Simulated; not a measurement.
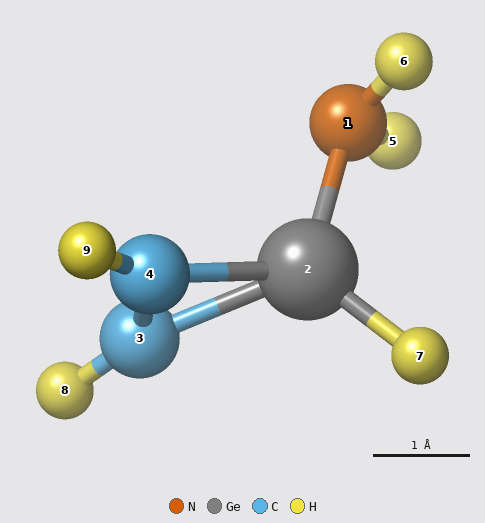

Figure 1. The structure as given in the input (ball-and-stick view, seen at a tilt; atoms are numbered from 1 in the order of the input). Sticks mark near contacts. Bond lengths as drawn: C–C 1.33 Å, C–Ge 1.90 Å, C–H 1.08 Å, Ge–H 1.53 Å, Ge–N 1.84 Å and H–N 1.01 Å.

C2H5GeN (charge −1): single-point calculation

The run: single-point calculation of C2H5GeN, charge −1, multiplicity 6. Method and program: UKS SVWN5/def2-TZVPD.

Some settings of this run were made unusual or wrong on purpose. The geometry comes from this level: PBE0-D4/def2-TZVP. Figures and captions count atoms from 1; the log counts them from 0 in places.

Input:
```yaml
crystal:
  periodic: [false, false, false]
  atoms:
    - {symbol: N, position_ang: [-0.952256, 1.254105, -0.839246]}
    - {symbol: Ge, position_ang: [0.475116, 0.238553, -0.277815]}
    - {symbol: C, position_ang: [0.141313, -1.529813, 0.333516]}
    - {symbol: C, position_ang: [0.319120, -0.711207, 1.360974]}
    - {symbol: H, position_ang: [-1.091224, 1.224520, -1.841067]}
    - {symbol: H, position_ang: [-0.880130, 2.225367, -0.564886]}
    - {symbol: H, position_ang: [1.854257, 0.627020, -0.827205]}
    - {symbol: H, position_ang: [-0.083836, -2.581380, 0.196793]}
    - {symbol: H, position_ang: [0.306242, -0.793464, 2.441837]}
basis:
  gaussian: {orbitals: def2-TZVPD}
total_charge: -1
magnetization: {spin_polarized: true, initial_magnetization: 5}
hamiltonian: {xc: {name: SVWN5}, pseudopotentials: {relativity: none}}
output: {forces: true}
```

Run on 2 threads of Arm Neoverse V2, 23 GiB of memory available, shared host.

Command:
```bash
dft run in.yaml --threads 2 --pin off --events-out ev --progress --plain --max-ram 4352MiB
```

The program's output:
```
Functional definition: SVWN5
  name "SVWN5"
  cite "Dirac, Proc. Camb. Phil. Soc. 26, 376 (1930) doi:10.1017/S0305004100016108"
  cite "Slater, Phys. Rev. 81, 385 (1951) doi:10.1103/PhysRev.81.385"
  cite "Vosko, Wilk & Nusair, Can. J. Phys. 58, 1200 (1980) doi:10.1139/p80-159"
  exchange = slater_x
  correlation = vwn5_c
1155 factors; their error is unknown
mean field evaluation 1: about -60024.2890 eV, gradient 5.0e1 eV
mean field evaluation 2: about -59917.0484 eV, gradient 1.2e2 eV
mean field evaluation 4: about -60013.9577 eV, gradient 5.3e1 eV
mean field evaluation 8: about -60035.4154 eV, gradient 3.6e-1 eV
mean field evaluation 16: about -60035.4170 eV, gradient 3.4e-4 eV
mean field evaluation 32: about -60031.2798 eV, gradient 1.6e1 eV
mean field evaluation 64: about -60033.6343 eV, gradient 3.1e0 eV
mean field evaluation 96: about -60035.3507 eV, gradient 1.6e0 eV
mean field -60035.41695027 eV, -2206.2608794553 hartree, gradient 9.5e-6 eV, S^2 8.754867; 10 other end points of the search recorded, 0 dependent functions left out
the calculation of the forces begins
reference -60035.41698703 eV, -2206.2608808062 hartree; 31, 26 occupied and 179, 184 virtual orbitals, 1155 factors
Total energy: -60035.41698703 eV, -2206.2608808062 hartree
Atom 0 at    -0.952256     1.254105    -0.839246 Å, force    -0.759838     0.046167     0.079869 eV/Å
Atom 1 at     0.475116     0.238553    -0.277815 Å, force     0.065361     2.514758    -2.017648 eV/Å
Atom 2 at     0.141313    -1.529813     0.333516 Å, force    -0.325795    -4.064579    -1.302884 eV/Å
Atom 3 at     0.319120    -0.711207     1.360974 Å, force     0.611173     0.335927     4.224809 eV/Å
Atom 4 at    -1.091224     1.224520    -1.841067 Å, force    -0.379827    -0.156370    -1.355537 eV/Å
Atom 5 at    -0.880130     2.225367    -0.564886 Å, force    -0.071738     1.320059     0.522032 eV/Å
Atom 6 at     1.854257     0.627020    -0.827205 Å, force     1.092826    -0.059395    -0.142166 eV/Å
Atom 7 at    -0.083836    -2.581380     0.196793 Å, force    -0.261819    -0.608701    -0.811155 eV/Å
Atom 8 at     0.306242    -0.793464     2.441837 Å, force     0.029657     0.672134     0.802679 eV/Å
Dipole moment:     0.189918    -0.282448     0.190614 e Å
```

What the run reported:

```tsv
quantity	value
outcome	converged
total energy	−60035.4170 eV
⟨S²⟩	8.755
SCF solution under orbital rotations	stable
largest force (length of the vector)	4.282 eV/Å
wall time	17 s (CPU time 33 s)
peak memory	0.66 GiB
```

This input holds a deliberate fault: spin. The run converged all the same; its numbers are those of the faulty input and shouldn't be used.
